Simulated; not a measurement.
**The (110) face of zinc-blende SiC (16-atom slab): surface electronic structure**

Wanted: the bands by layer, the work function or ionisation potential, and valence spectra of the (110) face of zinc-blende SiC (16-atom slab).

Calculated with an electronic-structure code; DFT, PBE, plane-wave PAW, default files, scalar-relativistic.

**1. The starting structure**

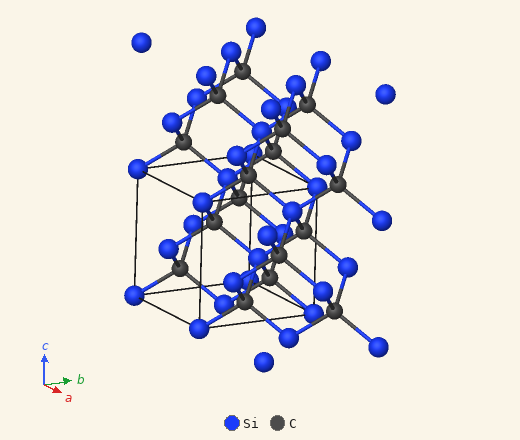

The starting structure, seen slightly off an axis (silicon blue, carbon dark grey). 2×1×2 cells are drawn. This picture shows the conventional cell, with its axes. Bonds to atoms that aren't drawn are left out. Some periodic images of atoms are drawn too.

**2. The crystal that the slab is cut from**

The crystal itself, as given and without relaxation, is the reference for what the surface changes.

Contents of input.yaml:

```yaml
crystal:
  lattice:
    - [0.0, 2.179, 2.179]
    - [2.179, 0.0, 2.179]
    - [2.179, 2.179, 0.0]
  atoms:
    - { symbol: Si, position: [0.0, 0.0, 0.0] }
    - { symbol: C, position: [0.75, 0.75, 0.75] }
kpoints:
  mp_grid: { grid: [16, 16, 16] }
scf:
  occupations: { method: fermi_dirac, width: 0.05 }
  n_extra_bands: 12
hamiltonian:
  xc: pbe
  pseudopotentials: { kind: paw }
output:
  forces: true
  stress: true
  dos:
    projected: true
    de: 0.05
    e_range: [-30, 12]
    nscf_kmesh: { grid: [22, 22, 22] }
```

Started as:

```
$ dft run input.yaml --threads 4 --pin off --max-ram 14336MiB --backend cpu --events-out ev --progress --plain --runs-dir out
```

Numbers of over 12 decimals in the logs are rounded to 6 here.

The log of the run:

```text
scf.n_extra_bands = 12 over 4 filled bands (N_el = 8.0): the run solves 16 bands
Engine: dft, x86_64-unknown-linux-gnu
Pseudopotentials: kind: paw
Pseudopotential: Si, paw, valence charge 4, recommended cutoff 420 eV (normal), Si.paw
Pseudopotential: C, paw, valence charge 4, recommended cutoff 420 eV (normal), C.paw
Functional definition: PBE
  parameter kappa = 0.804
  parameter beta = 0.066725
  exchange = pbe_x(kappa = kappa, mu = beta*pi^2/3)
  correlation = pbe_c(beta = beta)
Crystal: 2 atoms, lattice volume = 20.692 Å³
Basis set: ecut = 420 eV, 411 PW (Γ), exchange–correlation on 48×48×48 points (8 copies of the dense FFT grid, shifted against one another)
Bands: 16, of which v1, the nominal top of the filled ones, is band 4 counted from 1 (3 counted from 0)
Symmetry: 24 space group operations
Space group: F-43m (ITA 216), of the structure as read, at distance tolerance 2.7e-5 Å
k-points: 145 of 4096 (time reversal used)
Non-local potential: Si, projectors of the file, l = 0: 2, l = 1: 2, l = 2: 2
Non-local potential: C, projectors of the file, l = 0: 2, l = 1: 2, l = 2: 1
PAW form: soft (Blöchl's): semilocal exchange-correlation on the pseudo side does not see the compensation charge
PAW one-centre angular grid: Si, 110 points (default); XC on 64 Gauss nodes
PAW one-centre angular grid: C, 110 points (default); XC on 64 Gauss nodes
Initial density: superposition of atomic densities (neutral atoms: chi_scale 0, normalization atom), corrected by the library's trained network
Initial wavefunctions: pseudopotential atomic-orbital guess
Functional: x = pbe(κ = 0.804, μ = 0.219515), c = pbe(β = 0.066725)
SCF iter   1: F=—  HF=-887.157229 eV  |F-HF|=—  |Δ(HF+E_count)|=         —  Δρ=2.27e-3  dr2=1.09e-3  ethr=1.77e-3  ⟨swp⟩=5.4  Hψ=14290  notcnv=0  defer=438
preconditioner: auto → none  [insulator: Δε(μ)=1.336 eV  Ē_g=23.229 eV  σ=0.050 eV  W_gap=1.00  n_scr=0 (ndim 8)  ℏωp=23.1 eV  f_vac=0.000  D(μ)=0.00/eV (n_scr^D=0)  ε∞_Penn≈2.0]
SCF iter   2: F=—  HF=-887.157102 eV  |F-HF|=—  |Δ(HF+E_count)|=   1.28e-4  Δρ=8.51e-4  dr2=1.35e-4  ethr=1.36e-5  ⟨swp⟩=1.3  Hψ=3557  notcnv=0  defer=664
SCF iter   3: F=—  HF=-887.157125 eV  |F-HF|=—  |Δ(HF+E_count)|=   2.29e-5  Δρ=1.45e-4  dr2=3.41e-6  ethr=1.69e-6  ⟨swp⟩=2.1  Hψ=1953  notcnv=0  defer=664
SCF iter   4: F=—  HF=-887.157131 eV  |F-HF|=—  |Δ(HF+E_count)|=   5.89e-6  Δρ=1.53e-5  dr2=3.75e-8  ethr=4.26e-8  ⟨swp⟩=2.5  Hψ=1938  notcnv=0  defer=664
iter 5 did not close the SCF: its close was put off for the readings that it lacked (scf_convergence_deferred on its scf_iter line)
SCF iter   5: F=-887.157131 eV  HF=-887.157131 eV  |F-HF|=9.87e-10  |Δ(HF+E_count)|=   8.41e-9  Δρ=2.84e-6  dr2=1.77e-9  ethr=4.69e-10  ⟨swp⟩=2.2  Hψ=1981  notcnv=0  defer=664
SCF iter   6: F=-887.157131 eV  HF=-887.157131 eV  |F-HF|=4.97e-11  |Δ(HF+E_count)|=  2.73e-10  Δρ=5.87e-7  dr2=8.02e-11  ethr=2.21e-11  ⟨swp⟩=6.5  Hψ=11535  notcnv=0
SCF 1 converged in 6 iterations: F = -887.157131 eV  dr2 = 8.02e-11
  greatest PAW one-centre occupation: 0.645 electrons in one spin orbital (limit 2), on the C atom at site 1 (counted from 0), in its partial waves of l = 0
NSCF: frozen V_eff on 328 k-points
SCF converged after 6 iterations
Free energy (F): -887.157131 eV
Harris-Foulkes:  -887.157131 eV  (|F-HF|=4.97e-11)
Internal energy: -887.157131 eV  (E = F + TS)
E sigma→0 (E₀):  -887.157131 eV
Fermi energy:    10.205239 eV
--- Per-component energies (eV) ---
  E_band       = 28.693503
  E_kinetic    = 135.722031
  E_local      = -104.406770  (includes V_loc(G=0)·N_el)
  E_nonlocal   = 51.849551
  E_hartree    = 32.056292
  E_xc         = -105.503178
  E_vxc        = -109.369778  (∫ρ·V_xc dr)
  E_paw        = -612.091287  (= ΣΔE_a)
  E_vpaw       = -9.214049  (= ΣTr[D̂ρ^β])
  E_aug_tail   = 0.000011  (compensation charges beyond the density's cutoff)
  E_ewald      = -284.783780
  E_smearing   = -0.000000  (= −TS)
  E_closure    = -0.000000  (closes the sum)
  Σ components = -887.157131   (vs F -887.157131, Δ=0.00e0)
--- Forces (eV/Å), atoms counted from 1 ---
  atom   1  Si    -0.00000000     0.00000000    -0.00000000
  atom   2  C      0.00000000    -0.00000000     0.00000000
  max |Σ_I F_I| component: 2.22e-16 eV/Å
--- Stress (GPa, compression-positive) ---
        3.267570      -0.000000      -0.000000
       -0.000000       3.267570       0.000000
       -0.000000       0.000000       3.267570
  P = ⅓ Tr σ = 3.2676 GPa (32.676 kbar)
--- Band table (eV; the first three rows and the last of 145) ---
  k-point 0: bands = [-5.9244, 9.4794, 9.4794, 9.4794, 15.6931, 16.7892, 16.7892, 16.7892, ... 8 higher]
  k-point 1: bands = [-5.8479, 9.0538, 9.4249, 9.4249, 15.8696, 16.8477, 16.8918, 16.8918, ... 8 higher]
  k-point 2: bands = [-5.6196, 7.9958, 9.2787, 9.2787, 15.9413, 17.1400, 17.1400, 17.3070, ... 8 higher]
  k-point 144: bands = [-0.6749, 2.4568, 4.4927, 4.7950, 14.6876, 18.9171, 18.9349, 19.2510, ... 8 higher]
```

Wall time 6.2 s (4 threads of Intel Xeon at 2.50GHz (Skylake/Cascade Lake), shared host); peak memory 0.37 GiB.

Numbers from this step:

* free energy: -887.1571 eV
* Fermi energy: 10.21 eV
* symmetry operations: 24
* pressure: 3.268 GPa
* gap on the k-mesh: 1.360 eV
* zero of energy: valence-band maximum
* share of occupied states in no projected shell: 0.0089 of the occupied states in the window

The DOS has structure finer than the step of the table below, so its rows give means over 2 eV, whole bins alone (the curve runs from -16.9 to 12.7 eV). Peaks (eV: height): total -7.2: 1.34, -3.1: 1.14, 7.6: 2.06, 11.0: 1.26; C 2p -7.2: 0.674, -1.2: 0.801, 5.1: 0.311, 11.0: 0.283; Si 3p -10.4: 0.284, -3.1: 0.350, 5.1: 0.420, 7.6: 0.821; C 2s -10.4: 0.448, -7.0: 0.0764, 5.7: 0.154, 7.6: 0.238; Si 3s -7.2: 0.414, 5.7: 0.184, 7.6: 0.319, 11.0: 0.160.

Table of DOS by E, zero at the valence-band maximum; means over each step; values in states/eV/cell:

```csv
E (eV),total,C 2p,Si 3p,C 2s,Si 3s
-14,0.236,0.0167,0.0587,0.0846,0.0742
-12,0.517,0.0351,0.150,0.228,0.101
-10,0.232,0.00663,0.0806,0.128,0.0153
-8,0.416,0.206,0.0774,0.0192,0.111
-6,0.490,0.245,0.111,0.0561,0.0744
-4,0.806,0.471,0.243,0.0378,0.0472
-2,1.05,0.735,0.266,0.0173,0.0214
0,0.234,0.193,0.0314,0.00164,0.00140
2,0.0875,0.00779,0.0418,0.0214,0.00193
4,0.429,0.0834,0.180,0.0491,0.0262
6,0.697,0.123,0.231,0.0717,0.112
8,1.24,0.189,0.503,0.108,0.159
10,0.978,0.212,0.351,0.0536,0.117
```

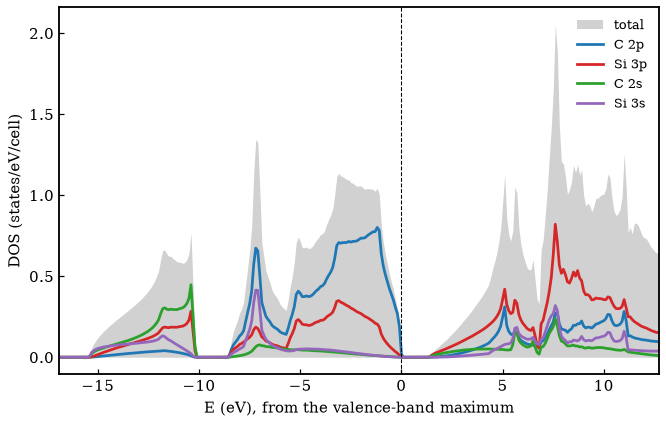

DOS against E.

The spectra weight each projected shell by its atomic cross section (Dirac–Hartree–Slater) and angular factor, for unpolarised light with the analyser at 90° from the beam. Broadening, on top of any smearing of the DOS itself: a Gaussian of 0.6 eV and a Lorentzian of 0.05 eV plus 0 times the binding energy (full widths), Fermi edge at 20 K. Curves are cut 10 eV under the photon energy, above any shell that the free atom's threshold puts out of reach, or at the lower edge of the window: 11.2 eV at 21.2 eV, 16.9 eV at 40.8 eV, 16.9 eV at 1486.7 eV, 16.9 eV at 8047.8 eV and 16.9 eV at 9251.7 eV. Dipole terms alone, which is rough above 3 keV; no background, satellites or final-state effects.

How the area divides among the shells (%):

```csv
shell,21.2 eV,40.8 eV,1486.7 eV,8047.8 eV,9251.7 eV
Si 3s,0.7,4.4,47.3,70.6,71.9
Si 3p,2.0,5.8,14.6,3.9,3.5
C 2s,3.5,16.2,35.5,25.1,24.3
C 2p,93.8,73.6,2.6,0.3,0.3
```

Cross sections used, in Mb an electron:

```csv
shell,21.2 eV,40.8 eV,1486.7 eV,8047.8 eV,9251.7 eV
Si 3s,0.13,0.19,5.3e-4,7.1e-6,4.8e-6
Si 3p,0.15,0.14,8.8e-5,2.4e-7,1.4e-7
C 2s,0.58,0.56,3.1e-4,2.0e-6,1.3e-6
C 2p,2.7,0.84,9.8e-6,1.2e-8,6.5e-9
```

At this lattice the functional leaves a pressure of 3.3 GPa, which widens the bands against the functional's own equilibrium.

**3. Relaxing the atoms**

System of this step: SiC. The cell holds 16 atoms: 8 C and 8 Si. Its edges and angles: a = 4.358 Å, b = 3.082 Å, c = 23.785 Å, α = 90.0°, β = 90.0°, γ = 90.0°. It derives from SiC. How the cell was made: stoichiometric; both faces alike. Regions: L1, 2 atoms (1 Si and 1 C); L2, 2 atoms (1 Si and 1 C); L3, 2 atoms (1 Si and 1 C); mid, 4 atoms (2 C and 2 Si); rest, 6 atoms (3 C and 3 Si). Vacuum lies along c.

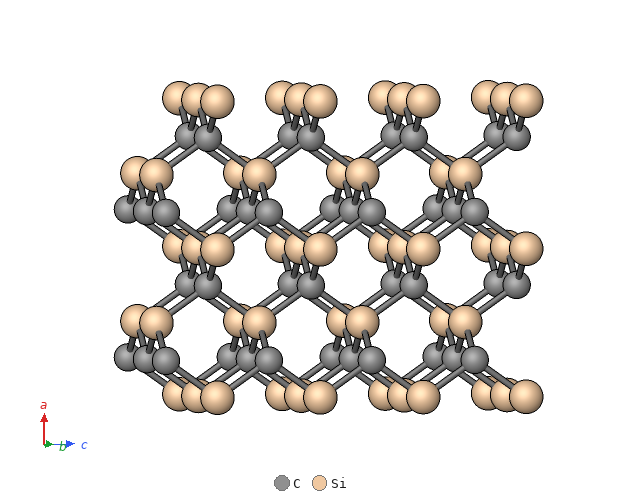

The cell of this step (carbon grey, silicon light orange). 2×2×1 cells are drawn. Some periodic images of atoms are drawn too.

The cut or typed positions aren't at rest, and spectra shift with geometry, so the relaxation comes first. 4 atoms are held to stand for the bulk.

Contents of input.yaml:

```yaml
crystal:
  lattice:
    - [4.358, 0.0, 0.0]
    - [0.0, 3.0815713524, 0.0]
    - [0.0, 0.0, 23.7854997334]
  atoms:
    - { symbol: C, position: [0.75, 0.5, 0.726724262] }
    - { symbol: Si, position: [1.0, 0.0, 0.726724262] }
    - { symbol: C, position: [0.25, 0.0, 0.661945901] }
    - { symbol: Si, position: [0.5, 0.5, 0.661945901] }
    - { symbol: C, position: [0.75, 0.5, 0.597167541] }
    - { symbol: Si, position: [1.0, 0.0, 0.597167541] }
    - { symbol: C, position: [0.25, 0.0, 0.53238918] }
    - { symbol: Si, position: [0.5, 0.5, 0.53238918] }
    - { symbol: Si, position: [1.0, 0.0, 0.46761082] }
    - { symbol: C, position: [0.75, 0.5, 0.46761082] }
    - { symbol: C, position: [0.25, 0.0, 0.402832459] }
    - { symbol: Si, position: [0.5, 0.5, 0.402832459] }
    - { symbol: C, position: [0.75, 0.5, 0.338054099] }
    - { symbol: Si, position: [1.0, 0.0, 0.338054099] }
    - { symbol: C, position: [0.25, 0.0, 0.273275738] }
    - { symbol: Si, position: [0.5, 0.5, 0.273275738] }
kpoints:
  mp_grid: { grid: [8, 10, 1] }
scf:
  occupations: { method: fermi_dirac, width: 0.05 }
  n_extra_bands: 13
hamiltonian:
  xc: pbe
  pseudopotentials: { kind: paw }
output:
  forces: true
  write_potential: true
  volumetric_format: []
relax:
  f_tol: 0.03
  max_steps: 45
  constraints: [{ sites: [6, 7, 8, 9] }]
```

The log of the run:

```text
[...]
Crystal: 16 atoms, lattice volume = 319.427 Å³
Basis set: ecut = 420 eV, 6211 PW (Γ), exchange–correlation on 60×48×320 points (8 copies of the dense FFT grid, shifted against one another)
Bands: 45, of which v1, the nominal top of the filled ones, is band 32 counted from 1 (31 counted from 0)
Symmetry: 4 space group operations
[...]
k-points: 30 of 80 (time reversal used)
[...]
SCF iter   1: F=—  HF=-7091.139488 eV  |F-HF|=—  |Δ(HF+E_count)|=         —  Δρ=5.68e-3  dr2=2.77e-1  ethr=1.77e-3  ⟨swp⟩=11.0  Hψ=8688  notcnv=0  defer=73
[...]
SCF iter   6: F=-7091.096447 eV  HF=-7091.096444 eV  |F-HF|=2.61e-6  |Δ(HF+E_count)|=   1.05e-5  Δρ=4.63e-5  dr2=7.64e-6  ethr=3.52e-8  ⟨swp⟩=13.9  Hψ=14608  notcnv=0
SCF 1 converged in 6 iterations: F = -7091.096447 eV  dr2 = 7.64e-6
[...]
relax step   1: F+E_penalty+E_count = -7091.09644662 eV  Δ(F+E_penalty+E_count) = +0.000e0 eV  max|allowed force component| = 2.850e0 eV/Å  Δτ_max = 0.0000 Å  (6 SCF iters, dr2 threshold 2.25e-5 eV, accepted)
[...]
iter 1 solved again at ethr=6.49e-4 eV; its pass at ethr=3.10e-3 eV (dr2=4.15e-1 eV) is discarded
[...]
SCF iter   6: F=-7092.016020 eV  HF=-7092.016022 eV  |F-HF|=2.30e-6  |Δ(HF+E_count)|=   2.42e-5  Δρ=3.81e-5  dr2=9.20e-6  ethr=1.48e-7  ⟨swp⟩=14.0  Hψ=14134  notcnv=0
SCF 2 converged in 6 iterations: F = -7092.016020 eV  dr2 = 9.20e-6
[...]
relax step   2: F+E_penalty+E_count = -7092.01601995 eV  Δ(F+E_penalty+E_count) = -9.196e-1 eV  max|allowed force component| = 1.532e0 eV/Å  Δτ_max = 0.1928 Å  (6 SCF iters, dr2 threshold 1.00e-4 eV, accepted)
[...]
SCF iter   6: F=-7092.307827 eV  HF=-7092.307827 eV  |F-HF|=2.15e-7  |Δ(HF+E_count)|=   7.90e-6  Δρ=3.74e-5  dr2=6.77e-6  ethr=1.56e-7  ⟨swp⟩=12.1  Hψ=13576  notcnv=0
SCF 3 converged in 6 iterations: F = -7092.307827 eV  dr2 = 6.77e-6
[...]
relax step   3: F+E_penalty+E_count = -7092.30782691 eV  Δ(F+E_penalty+E_count) = -2.918e-1 eV  max|allowed force component| = 6.073e-1 eV/Å  Δτ_max = 0.1472 Å  (6 SCF iters, dr2 threshold 1.00e-4 eV, accepted)
[...]
relax step   4: F+E_penalty+E_count = -7092.33609890 eV  Δ(F+E_penalty+E_count) = -2.827e-2 eV  max|allowed force component| = 9.954e-2 eV/Å  Δτ_max = 0.0450 Å  (5 SCF iters, dr2 threshold 5.79e-5 eV, accepted)
SCF iter   1: F=—  HF=-7092.339221 eV  |F-HF|=—  |Δ(HF+E_count)|=         —  Δρ=1.22e-3  dr2=5.50e-3  ethr=6.71e-5  ⟨swp⟩=2.9  Hψ=3072  notcnv=0  defer=210
[...]
SCF iter   7: F=-7092.337331 eV  HF=-7092.337331 eV  |F-HF|=3.55e-11  |Δ(HF+E_count)|=   9.78e-9  Δρ=1.69e-6  dr2=1.31e-8  ethr=1.56e-10  ⟨swp⟩=11.0  Hψ=9632  notcnv=0
SCF 5 converged in 7 iterations: F = -7092.337331 eV  dr2 = 1.31e-8
relax step   5: F+E_penalty+E_count = -7092.33733135 eV  Δ(F+E_penalty+E_count) = -1.232e-3 eV  max|allowed force component| = 2.418e-2 eV/Å  Δτ_max = 0.0132 Å  (7 SCF iters, accepted)
NSCF: frozen V_eff on 30 k-points
the band table was solved once a step of the walk had ended and its energy, with any forces and stress, was formed, with the checks that follow a solve (10211 applications of the Hamiltonian). They found nothing against the state; the energy, forces and stress were not computed again (output.eigenvalues in the input reference)
WARN: The output density's exchange-correlation potential varies sharply where the density is thin. Do not read a vacuum level from v_tot or v_xc, or from such a field of the output density. On a cell that repeats whose density bears no net charge and no dipole along the vacuum's axis use v_es (v_loc + v_h of the components); under efield.dipole_correction with no amplitude use v_es + v_field, which holds any externa [...]
SCF converged after 7 iterations
Free energy (F): -7092.337331 eV
[...]
Internal energy: -7092.336182 eV  (E = F + TS)
E sigma→0 (E₀):  -7092.336757 eV
Entropy (-TS):   -0.001149 eV (-0.072 meV/atom)
Fermi energy:    2.697010 eV
[...]
--- Forces (eV/Å), atoms counted from 1 ---
  atom   1  C      0.02417750     0.00000000     0.01274746
  atom   2  Si     0.00510118     0.00000000    -0.00606347
  atom   3  C     -0.00178477     0.00000000     0.01183449
  atom   4  Si    -0.01635029     0.00000000    -0.00702509
  atom   5  C     -0.00836121     0.00000000    -0.00241835
  atom   6  Si     0.00400403     0.00000000    -0.00349594
  atom   7  C     -0.01106234    -0.00000000     0.11536417
  atom   8  Si     0.00429253     0.00000000     0.17828259
  atom   9  Si     0.00429253     0.00000000    -0.17828259
  atom  10  C     -0.01106234    -0.00000000    -0.11536417
  atom  11  C     -0.00836121     0.00000000     0.00241835
  atom  12  Si     0.00400403     0.00000000     0.00349594
  atom  13  C     -0.00178477     0.00000000    -0.01183449
  atom  14  Si    -0.01635029     0.00000000     0.00702509
  atom  15  C      0.02417750     0.00000000    -0.01274746
  atom  16  Si     0.00510118     0.00000000     0.00606347
  max |Σ_I F_I| component: 3.33e-5 eV/Å
--- Band table (eV; the first three rows and the last of 30) ---
  k-point 0: bands = [... 28 lower, 1.7879, 1.9505, 2.0264, 2.2113, 3.8287, 4.5537, 5.3904, 5.5072, ... 9 higher]
  k-point 1: bands = [... 28 lower, 1.3124, 1.3602, 1.9994, 2.0845, 4.4160, 5.1150, 5.5744, 5.6073, ... 9 higher]
  k-point 2: bands = [... 28 lower, 0.7090, 1.0044, 1.8413, 1.8595, 4.9800, 5.1062, 5.8382, 6.1219, ... 9 higher]
  k-point 29: bands = [... 28 lower, 0.7297, 0.7297, 2.4634, 2.4634, 4.1855, 4.1855, 6.9662, 6.9662, ... 9 higher]
--- Relaxed structure (5 steps of the walk, 5 accepted, 0 SCFs on fresh bases) ---
  F+E_penalty+E_count = -7092.33733135 eV   max|allowed force component| = 2.418e-2 eV/Å
  atoms:
    - { symbol: C, position: [0.753746, 0.5, 0.727963] }
    - { symbol: Si, position: [0.950486, 0, 0.717563] }
    - { symbol: C, position: [0.255191, 0, 0.663335] }
    - { symbol: Si, position: [0.500553, 0.5, 0.665010] }
    - { symbol: C, position: [0.746821, 0.5, 0.597700] }
    - { symbol: Si, position: [0.997719, 0.0, 0.597107] }
    - { symbol: C, position: [0.25, 0.0, 0.532389] }
    - { symbol: Si, position: [0.5, 0.5, 0.532389] }
    - { symbol: Si, position: [1.0, 0.0, 0.467611] }
    - { symbol: C, position: [0.75, 0.5, 0.467611] }
    - { symbol: C, position: [0.246821, 0.0, 0.402300] }
    - { symbol: Si, position: [0.497719, 0.5, 0.402893] }
    - { symbol: C, position: [0.755191, 0.5, 0.336665] }
    - { symbol: Si, position: [1.000553, 0, 0.334990] }
    - { symbol: C, position: [0.253746, 0, 0.272037] }
    - { symbol: Si, position: [0.450486, 0.5, 0.282437] }
```

The job ended after 96 s (4 threads; peak memory 0.87 GiB; 5.9 min of CPU time).

The steps of the relaxation:

```csv
step,energy less that of the first step (eV),largest force component (eV/Å)
1,0.0000,2.8503
2,-0.9196,1.5322
3,-1.2114,0.6073
4,-1.2397,0.0995
5,-1.2409,0.0242
```

The run keeps the 4 symmetry operations that it works with, so distortions that break them were not tested.

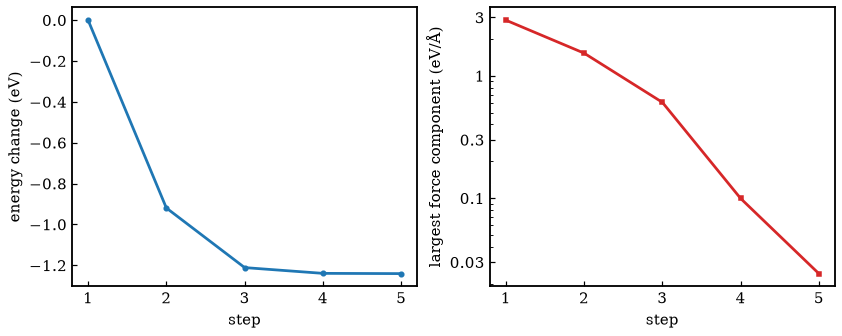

Energy and largest force along the relaxation.

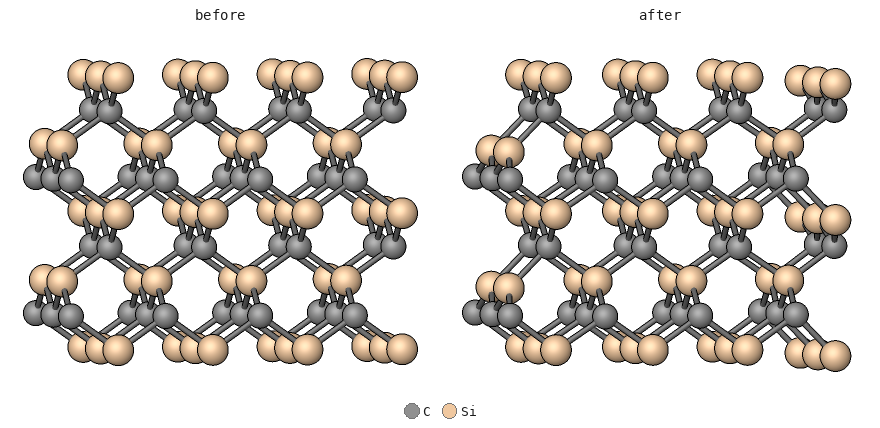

Before and after, at one scale.

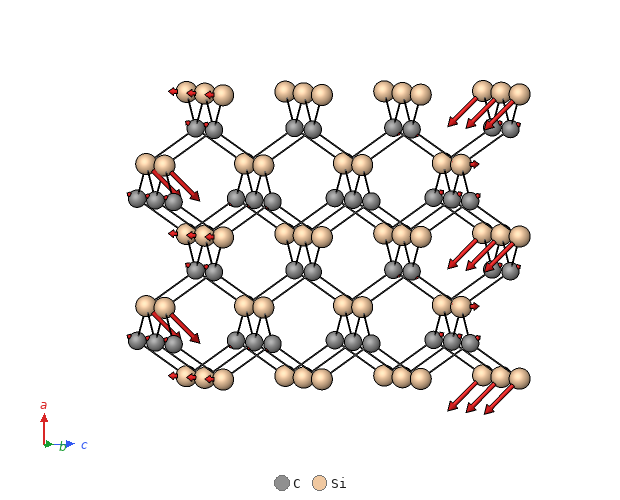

Displacements in the relaxation, exaggerated; the longest in the cell stands for 0.31 Å. 2×2×1 cells are drawn. Some periodic images of atoms are drawn too.

The atoms that moved most (Å):

| atom | dx | dy | dz | length |
| --- | --- | --- | --- | --- |
| Si16 | -0.216 | 0.000 | 0.218 | 0.307 |
| Si2 | -0.216 | 0.000 | -0.218 | 0.307 |
| Si4 | 0.002 | 0.000 | 0.073 | 0.073 |
| Si14 | 0.002 | 0.000 | -0.073 | 0.073 |
| C3 | 0.023 | 0.000 | 0.033 | 0.040 |
| C13 | 0.023 | 0.000 | -0.033 | 0.040 |
| C1 | 0.016 | 0.000 | 0.029 | 0.034 |
| C15 | 0.016 | 0.000 | -0.029 | 0.034 |

This step gave:

* free energy: -7092.3373 eV
* energy at zero smearing: -7092.3368 eV
* smearing term TS: 0.001149 eV
* Fermi energy: 2.697 eV
* symmetry operations: 4
* gap on the k-mesh: 0.3916 eV
* ionisation potential, upper face: 5.544 eV
* upper vacuum level less the lowest empty level (Kohn–Sham affinity): 5.152 eV
* ionisation potential, lower face: 5.544 eV

The relaxation ends 78 meV an atom lower, with a largest force component of 0.024 eV/Å on the free atoms.

(Continued in part 2 of 3.)

[Logs are printed without paths, hosts, clocks, repeated set-up lines and the standing remarks that a program may print on its own settings, such as how far it seeks lower states.]

[Hosts, paths, dates, database ids (printed as entryN), source tags and the programs' standing remarks are cut or masked in the printed files.]

[Maps of the electrostatic potential energy from the program leave out the sawtooth potential of an applied field or a dipole correction, so their vacuum need not be flat; work functions include it.]
